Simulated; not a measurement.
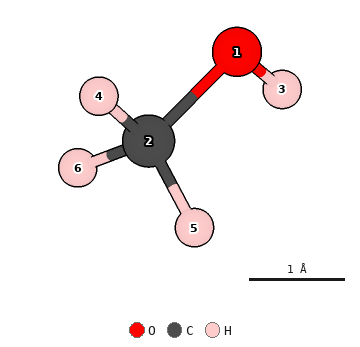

Figure 1. The structure as given in the input (ball-and-stick view, seen at a tilt; atoms are numbered from 1 in the order of the input).

# Single-point calculation of CH4O

- system: CH4O
- method: RKS PBE-QIDH (frozen core)/def2-TZVPP

The geometry comes from this level: PBE0-D4/def2-TZVP.

**Input file**
```yaml
crystal:
  periodic: [false, false, false]
  atoms:
    - {symbol: O, position_ang: [-0.519699, -0.838837, 0.200686]}
    - {symbol: C, position_ang: [0.457151, -1.715893, 0.712265]}
    - {symbol: H, position_ang: [-0.471316, -0.854215, -0.757104]}
    - {symbol: H, position_ang: [0.383947, -1.676834, 1.799561]}
    - {symbol: H, position_ang: [1.474763, -1.419621, 0.428675]}
    - {symbol: H, position_ang: [0.293419, -2.753972, 0.397020]}
basis:
  gaussian: {orbitals: def2-TZVPP}
hamiltonian: {xc: {name: PBE-QIDH}}
```

Hardware: 4 threads of Arm Neoverse V2, 23 GiB of memory available, shared host.

Run as:
```bash
dft run in.yaml --threads 4 --pin off --events-out ev --progress --plain --max-ram 9574MiB
```

**What the program printed**
```
Functional definition: PBE-QIDH
  name "PBE-QIDH"
  cite "Brémond, Sancho-García, Pérez-Jiménez & Adamo, J. Chem. Phys. 141, 031101 (2014) doi:10.1063/1.4890314"
  cite "Perdew, Burke & Ernzerhof, Phys. Rev. Lett. 77, 3865 (1996) doi:10.1103/PhysRevLett.77.3865"
  parameter a = 3^(-1/3)
  parameter c = 1/3
  exchange = (1 - a)*pbe_x + a*exact_x
  correlation = (1 - c)*pbe_c + c*(mp2_os + mp2_ss)
698 factors; integrals over basis functions are off by at most 1.1e-3 eV
mean field evaluation 1: about -3139.8341 eV, gradient 3.4e1 eV
mean field evaluation 2: about -3139.8346 eV, gradient 3.4e1 eV
mean field evaluation 4: about -3141.9819 eV, gradient 2.7e0 eV
mean field evaluation 8: about -3141.9964 eV, gradient 2.1e-2 eV
mean field -3141.99639846 eV, -115.4662379218 hartree, gradient 4.7e-6 eV, S^2 0.000000; 0 other end points of the search recorded, 0 dependent functions left out
2 core orbitals not correlated: weight in the atoms' cores, before any rotation towards them, 1.000 or more for the frozen orbitals, at most 0.000 for the correlated occupied ones
reference -3141.99640741 eV, -115.4662382506 hartree; 7, 7 occupied and 109, 109 virtual orbitals, 698 factors
second order -12.94667368 eV of doubles, -0.00000000 eV of singles
Total energy: -3146.31196530 eV, -115.6248320780 hartree
```

**Key numbers**

| quantity | value |
| --- | --- |
| outcome | converged |
| total energy | −3146.3120 eV |
| mean-field energy | −3141.9964 eV |
| SCF solution under orbital rotations | stable |
| wall time | 0.6 s (CPU time 2 s) |
| peak memory | 0.49 GiB |
